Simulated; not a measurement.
# How the atoms sit in KNa₂

KNa₂ in the hexagonal space group P6₃/mmc, a = 7.325 Å and c = 12.074 Å. The picture shows the structure after relaxing cell and atoms with PBEsol.

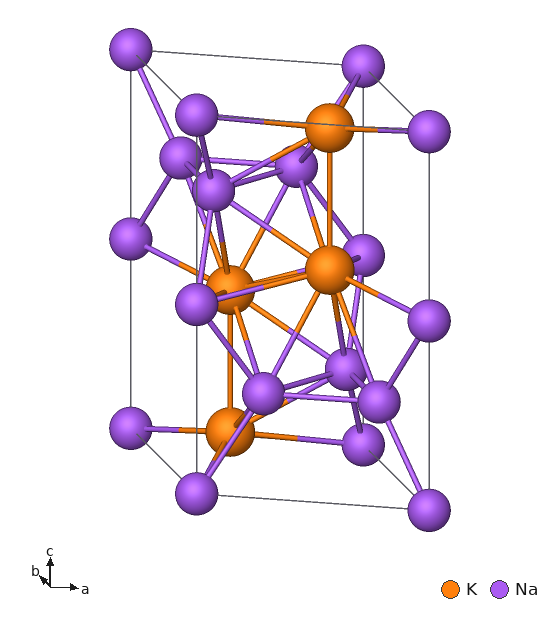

Thin lines mark the conventional cell.

Around each K lie twelve Na and four K, twelve at 4.30–4.32 Å and four at 4.49–4.53 Å. Each Na has six Na and six K neighbours, 3.64–4.32 Å away, at the corners of a distorted icosahedron.

With 4 formula units in a cell of 561.1 Å³ the density is 1.01 g/cm³. The run says nothing on whether this crystal structure is the stable one.

Cost of the run (cell relaxation, PBEsol, KNa2, 12 atoms, k-mesh 6×6×4, cutoff 420 eV): 74 s of wall time on 4 threads of Arm Neoverse V1, shared host.
